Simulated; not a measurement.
**Bilayer P: surface electronic structure**

How far below the vacuum do the levels of bilayer P lie, and where along the normal do they sit?

Method: DFT, PBEsol, plane-wave PAW, default files, scalar-relativistic.

**1. Set-up**

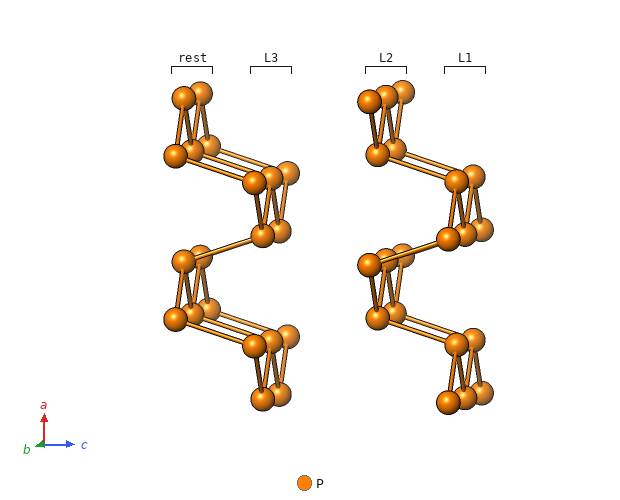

Start, viewed from the side, with the c axis across the page; phosphorus orange. 2×2×1 cells are drawn. Some periodic images of atoms are drawn too.

The cell holds 8 atoms: 8 P. Its edges and angles: a = 4.379 Å, b = 3.316 Å, c = 22.373 Å, α = 90.0°, β = 90.0°, γ = 90.0°. It derives from P. How the cell was made: sheets cut from a layered crystal; 2 sheets; fields of 0 to 0.4 V/Å follow. Regions: L1, 2 atoms (2 P); L2, 2 atoms (2 P); L3, 2 atoms (2 P); rest, 2 atoms (2 P). Vacuum lies along c.

**2. Relaxation**

The cut or typed positions aren't at rest, and spectra shift with geometry, so the relaxation comes first. A dispersion term is on, which sets the spacing of the sheets.

Contents of input.yaml:

```yaml
crystal:
  lattice:
    - [4.3793, 0.0, 0.0]
    - [0.0, 3.3164, 0.0]
    - [0.0, 0.0, 22.37276816]
  atoms:
    - { symbol: P, position: [0.41932, 0.5, 0.664771031] }
    - { symbol: P, position: [0.08068, 0.0, 0.664771031] }
    - { symbol: P, position: [0.91932, 0.0, 0.569531669] }
    - { symbol: P, position: [0.58068, 0.5, 0.569531669] }
    - { symbol: P, position: [0.41932, 0.0, 0.430468331] }
    - { symbol: P, position: [0.08068, 0.5, 0.430468331] }
    - { symbol: P, position: [0.91932, 0.5, 0.335228969] }
    - { symbol: P, position: [0.58068, 0.0, 0.335228969] }
kpoints:
  mp_grid: { grid: [6, 6, 1] }
scf:
  occupations: { method: fermi_dirac, width: 0.02 }
  n_extra_bands: 8
hamiltonian:
  xc: pbesol
  pseudopotentials: { kind: paw }
  dispersion: d3bj
output:
  forces: true
  write_potential: true
  volumetric_format: []
relax:
  f_tol: 0.03
  max_steps: 45
```

Command:

```bash
> dft run input.yaml --threads 4 --pin off --max-ram 11264MiB --backend cpu --events-out ev --progress --plain --runs-dir out
```

Numbers of over 12 decimals in the logs are rounded to 6 here.

The program printed:

```text
scf.n_extra_bands = 8 over 20 filled bands (N_el = 40.0): the run solves 28 bands
Engine: dft, aarch64-unknown-linux-gnu
Pseudopotentials: kind: paw
Pseudopotential: P, paw, valence charge 5, recommended cutoff 420 eV (normal), P.paw
Functional definition: PBEsol
  exchange = pbesol_x
  correlation = pbesol_c
Crystal: 8 atoms, lattice volume = 324.931 Å³
Basis set: ecut = 420 eV, 6403 PW (Γ), exchange–correlation on 60×48×300 points (8 copies of the dense FFT grid, shifted against one another)
Bands: 28, of which v1, the nominal top of the filled ones, is band 20 counted from 1 (19 counted from 0)
Symmetry: 8 space group operations
Space group: Pbcm (ITA 57), of the structure as read, at distance tolerance 6.9e-5 Å
k-points: 16 of 36
Non-local potential: P, projectors of the file, l = 0: 2, l = 1: 2, l = 2: 2
PAW form: soft (Blöchl's): semilocal exchange-correlation on the pseudo side does not see the compensation charge
PAW frozen core: P, regenerated for the run's functional, and the local potential with it (the file was generated under x = pbe(κ = 0.804, μ = 0.219515), c = pbe(β = 0.066725))
PAW one-centre angular grid: P, 110 points (default); XC on 64 Gauss nodes
Initial density: superposition of atomic densities (neutral atoms: chi_scale 0, normalization atom), corrected by the library's trained network
Initial wavefunctions: pseudopotential atomic-orbital guess
Functional: x = pbesol(κ = 0.804, μ = 0.123457), c = pbesol(β = 0.046)
SCF iter   1: F=—  HF=-5921.900350 eV  |F-HF|=—  |Δ(HF+E_count)|=         —  Δρ=2.54e-3  dr2=8.98e-2  ethr=1.77e-3  ⟨swp⟩=10.3  Hψ=3140  notcnv=0
preconditioner: auto → Resta (q_TF=auto, 1.924 Å⁻¹)  ε∞=3.2  [insulator: Δε(μ)=0.177 eV  Ē_g=8.847 eV  σ=0.020 eV  W_gap=0.98  n_scr=36 (ndim 8)  ℏωp=13.0 eV  f_vac=0.493  D(μ)=0.06/eV (n_scr^D=0)  ε∞_Penn≈3.2  vacuum switching on, ρ_ref=5.7e-3 e/Å³]
SCF iter   2: F=—  HF=-5921.893206 eV  |F-HF|=—  |Δ(HF+E_count)|=   7.14e-3  Δρ=1.57e-3  dr2=3.31e-2  ethr=2.25e-4  ⟨swp⟩=3.4  Hψ=862  notcnv=0  defer=49
SCF iter   3: F=—  HF=-5921.889784 eV  |F-HF|=—  |Δ(HF+E_count)|=   3.42e-3  Δρ=8.36e-4  dr2=3.42e-3  ethr=8.29e-5  ⟨swp⟩=2.8  Hψ=625  notcnv=0  defer=50
SCF iter   4: F=—  HF=-5921.889481 eV  |F-HF|=—  |Δ(HF+E_count)|=   3.03e-4  Δρ=1.70e-4  dr2=1.90e-4  ethr=8.55e-6  ⟨swp⟩=2.8  Hψ=759  notcnv=0  defer=51
iter 5 did not close the SCF: its close was put off for the readings that it lacked (scf_convergence_deferred on its scf_iter line)
SCF iter   5: F=-5921.889524 eV  HF=-5921.889517 eV  |F-HF|=7.16e-6  |Δ(HF+E_count)|=   3.58e-5  Δρ=4.46e-5  dr2=1.53e-5  ethr=4.74e-7  ⟨swp⟩=2.2  Hψ=632  notcnv=0  defer=51
SCF iter   6: F=-5921.889527 eV  HF=-5921.889527 eV  |F-HF|=7.15e-7  |Δ(HF+E_count)|=   9.53e-6  Δρ=1.25e-5  dr2=1.14e-6  ethr=3.82e-8  ⟨swp⟩=11.1  Hψ=4083  notcnv=0
SCF 1 converged in 6 iterations: F = -5921.889527 eV  dr2 = 1.14e-6
  greatest PAW one-centre occupation: 0.807 electrons in one spin orbital (limit 2), on the P atom at site 7 (counted from 0), in its partial waves of l = 0
relax step   1: F+E_penalty+E_count = -5921.88952730 eV  Δ(F+E_penalty+E_count) = +0.000e0 eV  max|allowed force component| = 9.794e-2 eV/Å  Δτ_max = 0.0000 Å  (6 SCF iters, dr2 threshold 2.25e-5 eV, accepted)
Initial density: handed on by an earlier stage of this run
Initial wavefunctions: those handed on with the density
iter 1 solved again at ethr=6.48e-4 eV; its pass at ethr=3.10e-3 eV (dr2=2.59e-1 eV) is discarded
SCF iter   1: F=—  HF=-5921.993058 eV  |F-HF|=—  |Δ(HF+E_count)|=         —  Δρ=1.19e-2  dr2=2.61e-1  ethr=6.48e-4  ⟨swp⟩=1.1  Hψ=2979  notcnv=0  defer=19
preconditioner: auto → LDOS  [insulator: Δε(μ)=0.268 eV  Ē_g=8.909 eV  σ=0.020 eV  W_gap=0.50  n_scr=36 (ndim 8)  ℏωp=13.0 eV  f_vac=0.510  D(μ)=1.39/eV (n_scr^D=6)  ε∞_Penn≈3.1  β→1.0]
SCF iter   2: F=—  HF=-5921.968498 eV  |F-HF|=—  |Δ(HF+E_count)|=   2.46e-2  Δρ=2.75e-3  dr2=1.48e-1  ethr=6.48e-4  ⟨swp⟩=3.5  Hψ=813  notcnv=0  defer=19
SCF iter   3: F=—  HF=-5921.957401 eV  |F-HF|=—  |Δ(HF+E_count)|=   1.11e-2  Δρ=1.74e-3  dr2=8.14e-2  ethr=3.71e-4  ⟨swp⟩=3.3  Hψ=737  notcnv=0  defer=40
SCF iter   4: F=—  HF=-5921.949239 eV  |F-HF|=—  |Δ(HF+E_count)|=   8.16e-3  Δρ=6.75e-4  dr2=1.05e-2  ethr=2.03e-4  ⟨swp⟩=2.4  Hψ=501  notcnv=0  defer=45
SCF iter   5: F=—  HF=-5921.947753 eV  |F-HF|=—  |Δ(HF+E_count)|=   1.49e-3  Δρ=1.98e-4  dr2=9.21e-4  ethr=2.62e-5  ⟨swp⟩=3.1  Hψ=695  notcnv=0  defer=47
SCF iter   6: F=—  HF=-5921.947604 eV  |F-HF|=—  |Δ(HF+E_count)|=   1.49e-4  Δρ=3.63e-5  dr2=3.29e-5  ethr=2.30e-6  ⟨swp⟩=2.2  Hψ=649  notcnv=0  defer=47
SCF iter   7: F=—  HF=-5921.947588 eV  |F-HF|=—  |Δ(HF+E_count)|=   1.66e-5  Δρ=8.24e-6  dr2=1.76e-7  ethr=8.22e-8  ⟨swp⟩=2.2  Hψ=622  notcnv=0  defer=51
SCF iter   8: F=-5921.947588 eV  HF=-5921.947588 eV  |F-HF|=6.76e-8  |Δ(HF+E_count)|=   1.83e-7  Δρ=2.50e-6  dr2=8.65e-8  ethr=2.50e-10  ⟨swp⟩=11.4  Hψ=3613  notcnv=0
SCF 2 converged in 8 iterations: F = -5921.947588 eV  dr2 = 8.65e-8
  greatest PAW one-centre occupation: 0.808 electrons in one spin orbital (limit 2), on the P atom at site 5 (counted from 0), in its partial waves of l = 0
relax step   2: F+E_penalty+E_count = -5921.94758762 eV  Δ(F+E_penalty+E_count) = -5.806e-2 eV  max|allowed force component| = 8.525e-2 eV/Å  Δτ_max = 0.1947 Å  (8 SCF iters, accepted)
SCF iter   1: F=—  HF=-5921.949387 eV  |F-HF|=—  |Δ(HF+E_count)|=         —  Δρ=1.46e-3  dr2=3.76e-3  ethr=9.43e-5  ⟨swp⟩=4.6  Hψ=1467  notcnv=0  defer=53
preconditioner: auto → LDOS  [insulator: Δε(μ)=0.342 eV  Ē_g=8.898 eV  σ=0.020 eV  W_gap=0.51  n_scr=36 (ndim 8)  ℏωp=13.0 eV  f_vac=0.504  D(μ)=1.43/eV (n_scr^D=6)  ε∞_Penn≈3.1  β→1.0]
SCF iter   2: F=—  HF=-5921.948949 eV  |F-HF|=—  |Δ(HF+E_count)|=   4.38e-4  Δρ=3.17e-4  dr2=1.75e-3  ethr=9.39e-6  ⟨swp⟩=2.6  Hψ=935  notcnv=0  defer=52
SCF iter   3: F=—  HF=-5921.948834 eV  |F-HF|=—  |Δ(HF+E_count)|=   1.15e-4  Δρ=2.10e-4  dr2=1.15e-3  ethr=4.38e-6  ⟨swp⟩=2.1  Hψ=623  notcnv=0  defer=52
SCF iter   4: F=—  HF=-5921.948712 eV  |F-HF|=—  |Δ(HF+E_count)|=   1.23e-4  Δρ=8.31e-5  dr2=1.60e-4  ethr=2.87e-6  ⟨swp⟩=2.1  Hψ=471  notcnv=0  defer=52
SCF iter   5: F=—  HF=-5921.948690 eV  |F-HF|=—  |Δ(HF+E_count)|=   2.13e-5  Δρ=2.08e-5  dr2=8.72e-6  ethr=3.99e-7  ⟨swp⟩=2.2  Hψ=542  notcnv=0  defer=52
SCF iter   6: F=—  HF=-5921.948657 eV  |F-HF|=—  |Δ(HF+E_count)|=   3.37e-5  Δρ=3.84e-6  dr2=3.07e-7  ethr=2.18e-8  ⟨swp⟩=2.1  Hψ=658  notcnv=0  defer=52
SCF iter   7: F=-5921.948657 eV  HF=-5921.948657 eV  |F-HF|=9.27e-10  |Δ(HF+E_count)|=  5.55e-10  Δρ=1.32e-6  dr2=8.12e-9  ethr=2.50e-10  ⟨swp⟩=11.0  Hψ=3388  notcnv=0
SCF 3 converged in 7 iterations: F = -5921.948657 eV  dr2 = 8.12e-9
  greatest PAW one-centre occupation: 0.807 electrons in one spin orbital (limit 2), on the P atom at site 5 (counted from 0), in its partial waves of l = 0
relax step   3: F+E_penalty+E_count = -5921.94865651 eV  Δ(F+E_penalty+E_count) = -1.069e-3 eV  max|allowed force component| = 7.830e-2 eV/Å  Δτ_max = 0.0233 Å  (7 SCF iters, accepted)
[...]
relax step   4: F+E_penalty+E_count = -5921.94858812 eV  Δ(F+E_penalty+E_count) = +6.839e-5 eV  max|allowed force component| = 6.392e-2 eV/Å  Δτ_max = 0.0102 Å  (5 SCF iters, dr2 threshold 4.65e-6 eV, rejected (line search))
SCF iter   1: F=—  HF=-5921.949461 eV  |F-HF|=—  |Δ(HF+E_count)|=         —  Δρ=2.50e-4  dr2=1.35e-4  ethr=3.39e-6  ⟨swp⟩=3.6  Hψ=1414  notcnv=0  defer=53
preconditioner: auto → LDOS  [insulator: Δε(μ)=0.328 eV  Ē_g=8.900 eV  σ=0.020 eV  W_gap=0.50  n_scr=36 (ndim 8)  ℏωp=13.0 eV  f_vac=0.505  D(μ)=1.41/eV (n_scr^D=6)  ε∞_Penn≈3.1  β→1.0]
SCF iter   2: F=—  HF=-5921.949450 eV  |F-HF|=—  |Δ(HF+E_count)|=   1.11e-5  Δρ=8.51e-5  dr2=8.30e-5  ethr=3.39e-7  ⟨swp⟩=2.2  Hψ=899  notcnv=0  defer=52
SCF iter   3: F=—  HF=-5921.949401 eV  |F-HF|=—  |Δ(HF+E_count)|=   4.92e-5  Δρ=4.40e-5  dr2=3.06e-5  ethr=2.08e-7  ⟨swp⟩=2.0  Hψ=639  notcnv=0  defer=52
SCF iter   4: F=—  HF=-5921.949396 eV  |F-HF|=—  |Δ(HF+E_count)|=   5.07e-6  Δρ=1.33e-5  dr2=1.51e-6  ethr=7.66e-8  ⟨swp⟩=2.7  Hψ=644  notcnv=0  defer=52
SCF iter   5: F=-5921.949396 eV  HF=-5921.949396 eV  |F-HF|=6.82e-8  |Δ(HF+E_count)|=   4.41e-7  Δρ=3.01e-6  dr2=9.26e-8  ethr=2.50e-10  ⟨swp⟩=9.8  Hψ=3728  notcnv=0
SCF 5 converged in 5 iterations: F = -5921.949396 eV  dr2 = 9.26e-8
relax step   5: F+E_penalty+E_count = -5921.94939551 eV  Δ(F+E_penalty+E_count) = -7.390e-4 eV  max|allowed force component| = 1.122e-2 eV/Å  Δτ_max = 0.0050 Å  (5 SCF iters, accepted)
NSCF: frozen V_eff on 16 k-points
the band table was solved once a step of the walk had ended and its energy, with any forces and stress, was formed, with the checks that follow a solve (3134 applications of the Hamiltonian). They found nothing against the state; the energy, forces and stress were not computed again (output.eigenvalues in the input reference)
SCF converged after 5 iterations
Free energy (F): -5921.949396 eV
Harris-Foulkes:  -5921.949396 eV  (|F-HF|=6.82e-8)
Internal energy: -5921.947800 eV  (E = F + TS)
E sigma→0 (E₀):  -5921.948598 eV
Entropy (-TS):   -0.001595 eV (-0.199 meV/atom)
Fermi energy:    1.176972 eV
--- Per-component energies (eV) ---
  E_band       = -224.645730
  E_kinetic    = 560.449783
  E_local      = -12914.477799  (includes V_loc(G=0)·N_el)
  E_nonlocal   = 272.657205
  E_hartree    = 6200.787112
  E_xc         = -486.654943
  E_vxc        = -483.735492  (∫ρ·V_xc dr)
  E_paw        = -4432.901263  (= ΣΔE_a)
  E_vpaw       = -61.138103  (= ΣTr[D̂ρ^β])
  E_aug_tail   = 0.000024  (compensation charges beyond the density's cutoff)
  E_ewald      = 4879.756944
  E_disp       = -1.933632  (pairwise vdW)
  E_core_change = 0.368769  (= ΣΔE_core)
  E_smearing   = -0.001595  (= −TS)
  E_closure    = 0.000000  (closes the sum)
  Σ components = -5921.949396   (vs F -5921.949396, Δ=0.00e0)
--- Forces (eV/Å), atoms counted from 1 ---
  atom   1  P      0.00471636     0.00000000     0.00220771
  atom   2  P     -0.00471636     0.00000000     0.00220771
  atom   3  P      0.01122171     0.00000000    -0.00808466
  atom   4  P     -0.01122171     0.00000000    -0.00808466
  atom   5  P      0.01122171     0.00000000     0.00808466
  atom   6  P     -0.01122171     0.00000000     0.00808466
  atom   7  P      0.00471636     0.00000000    -0.00220771
  atom   8  P     -0.00471636     0.00000000    -0.00220771
  max |Σ_I F_I| component: 1.94e-16 eV/Å
--- Band table (eV; the first three rows and the last of 16) ---
  k-point 0: bands = [... 16 lower, -1.0505, -1.0111, 0.0172, 1.2719, 1.4786, 1.7493, 2.0611, 2.1679, ... 4 higher]
  k-point 1: bands = [... 16 lower, -1.4008, -0.8269, 0.1067, 0.8492, 1.7408, 2.0301, 2.7275, 2.8233, ... 4 higher]
  k-point 2: bands = [... 16 lower, -1.4328, -0.9652, -0.5490, -0.4255, 1.1773, 1.5080, 2.5509, 2.6527, ... 4 higher]
  k-point 15: bands = [... 16 lower, -0.8485, -0.8485, -0.8485, -0.8485, 3.1382, 3.1382, 3.1382, 3.1382, ... 4 higher]
--- Relaxed structure (5 steps of the walk, 4 accepted, 0 SCFs on fresh bases) ---
  F+E_penalty+E_count = -5921.94939551 eV   max|allowed force component| = 1.122e-2 eV/Å
  atoms:
    - { symbol: P, position: [0.419025, 0.5, 0.656889] }
    - { symbol: P, position: [0.080975, 0, 0.656889] }
    - { symbol: P, position: [0.920198, 0, 0.561894] }
    - { symbol: P, position: [0.579802, 0.5, 0.561894] }
    - { symbol: P, position: [0.420198, 0, 0.438106] }
    - { symbol: P, position: [0.079802, 0.5, 0.438106] }
    - { symbol: P, position: [0.919025, 0.5, 0.343111] }
    - { symbol: P, position: [0.580975, 0, 0.343111] }
```

Wall time 11 s (4 threads of Arm Neoverse V2, shared host); peak memory 0.65 GiB.

Step by step:

```csv
step,energy less that of the first step (eV),largest force component (eV/Å)
1,0.0000,0.0979
2,-0.0581,0.0852
3,-0.0591,0.0783
4,-0.0591,0.0639
5,-0.0599,0.0112
```

Relaxation step 4 was tried and not accepted.

The run keeps the 8 symmetry operations that it works with, so distortions that break them were not tested.

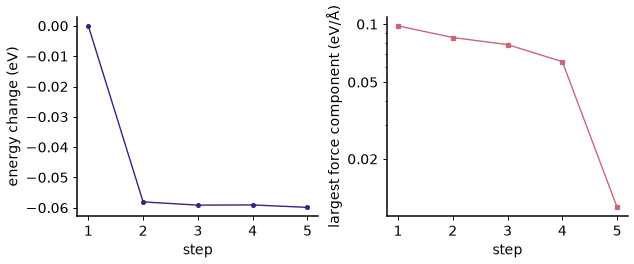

Energy and largest force along the relaxation.

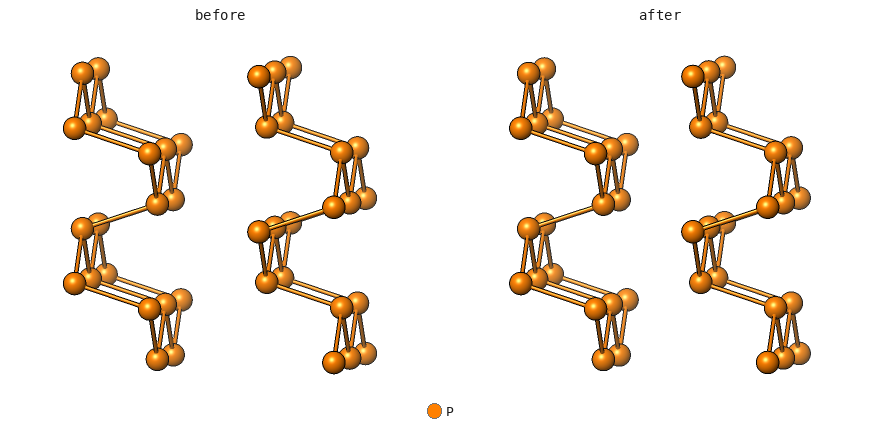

The structure before and after the relaxation, drawn at the same scale.

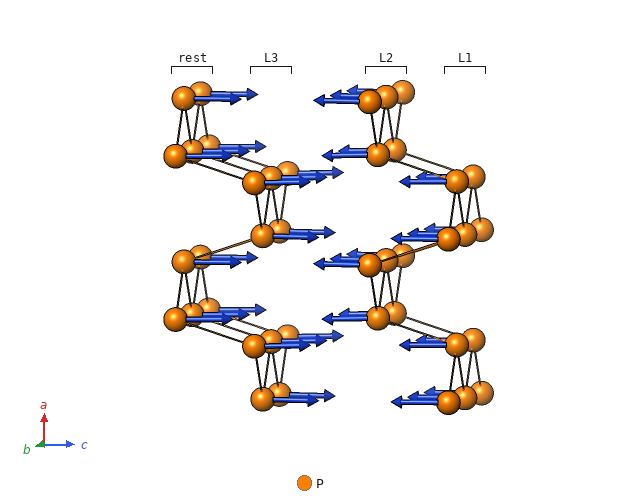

Displacements in the relaxation, exaggerated; the longest in the cell stands for 0.18 Å. 2×2×1 cells are drawn. Some periodic images of atoms are drawn too.

The atoms that moved most (Å):

```csv
atom,dx,dy,dz,length
P1,-0.001,0.000,-0.176,0.176
P2,0.001,0.000,-0.176,0.176
P7,-0.001,0.000,0.176,0.176
P8,0.001,0.000,0.176,0.176
P6,-0.004,0.000,0.171,0.171
P5,0.004,0.000,0.171,0.171
P4,-0.004,0.000,-0.171,0.171
P3,0.004,0.000,-0.171,0.171
```

Numbers from this step:

```
free energy               : -5921.9494 eV
energy at zero smearing   : -5921.9486 eV
smearing term TS          : 0.001595 eV
Fermi energy              : 1.177 eV
symmetry operations       : 8
work function, upper face : 4.483 eV
work function, lower face : 4.483 eV
```

The relaxation ends 7.5 meV an atom lower, with a largest force component of 0.011 eV/Å.

(Continued in part 2 of 4.)

[Logs are printed without paths, hosts, clocks, repeated set-up lines and the standing remarks that a program may print on its own settings, such as how far it seeks lower states.]

[Hosts, paths, dates, database ids (printed as entryN), source tags and the programs' standing remarks are cut or masked in the printed files.]

[Maps of the electrostatic potential energy from the program leave out the sawtooth potential of an applied field or a dipole correction, so their vacuum need not be flat; work functions include it.]
